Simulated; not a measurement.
# Nb: the cost of one run

All numbers are computed with an electronic-structure code, driven from Python. The levels of theory stand in the script.

The COD entry's cell or inner coordinates are ideal or old and differ from later refinements, so a difference from it is no clean test against experiment.

## 1. The system

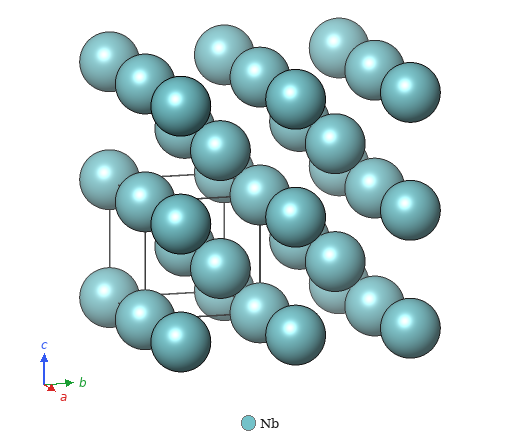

The starting structure, viewed slightly off an axis; niobium teal. 2×2×2 cells are drawn. The cell is the conventional one. Atoms on cell faces are repeated.

The script reads POSCAR:

```text
Nb
1.0
  -1.66395000    1.66395000    1.66395000
   1.66395000   -1.66395000    1.66395000
   1.66395000    1.66395000   -1.66395000
Nb
1
Direct
   0.00000000    0.00000000    0.00000000
```

## 2. Script

nb.py reads:

```python
import dft as az
from ase.io import read
import numpy as np

def edges_and_angles(cell):
    cell = np.asarray(cell)
    a, b, c = np.linalg.norm(cell, axis=1)
    cosines = cell[1] @ cell[2] / (b * c), cell[0] @ cell[2] / (a * c), cell[0] @ cell[1] / (a * b)
    return (a, b, c, *np.degrees(np.arccos(cosines)))


def main() -> None:
    atoms = read("POSCAR", format="vasp")
    xtal = az.Crystal.from_ase(atoms)

    calc = xtal.calculation()
    calc = calc.basis(19 * az.Ha).kpoints(13, 13, 13)
    calc = calc.occupations(az.OccupationsMethod.FERMI_DIRAC)
    calc = calc.relax(cell=True)

    levels = [("revpbe", "d3bj"), ("pbe", "none"), ("r2scan", "rvv10"), ("r2scan", "none")]
    print("level            a       b       c    alpha   beta  gamma  V/atom  steps")
    for name, dispersion in levels:
        seen = []
        run = calc.functional(name, dispersion=dispersion).session().plan()
        outcome = run.execute(on_event=lambda e: seen.append(e) if e["event"] == "relax_step" else None)
        cell = outcome.lattice.cell_ang
        label = name if dispersion == "none" else f"{name}+{dispersion}"
        print("{:13s} {:7.4f} {:7.4f} {:7.4f} {:6.2f} {:6.2f} {:6.2f}".format(label, *edges_and_angles(cell)), f"{abs(np.linalg.det(cell)) / len(outcome.lattice.sites):7.3f} {len(seen):5d}")


if __name__ == "__main__":
    main()
```

## 3. What the engine is handed

The package turns the script's settings into the engine's input (first run):

```yaml
crystal:
  lattice:
    - [-1.66395, 1.66395, 1.66395]
    - [1.66395, -1.66395, 1.66395]
    - [1.66395, 1.66395, -1.66395]
  atoms:
    - { symbol: Nb, position: [0.0, 0.0, 0.0] }
basis:
  ecutwfc: 517.016338673772
kpoints:
  mp_grid:
    grid: [13, 13, 13]
hamiltonian:
  xc: revpbe
  dispersion: d3bj
scf:
  occupations:
    method: fermi_dirac
relax:
  cell: {}
```

## 4. Launch

Launch:

```console
> python nb.py
```

**Question.** How long does this script take on 1 thread of Arm Neoverse V1, shared host, and how much memory does it need?

About 42 s, with a peak of 0.52 GiB.
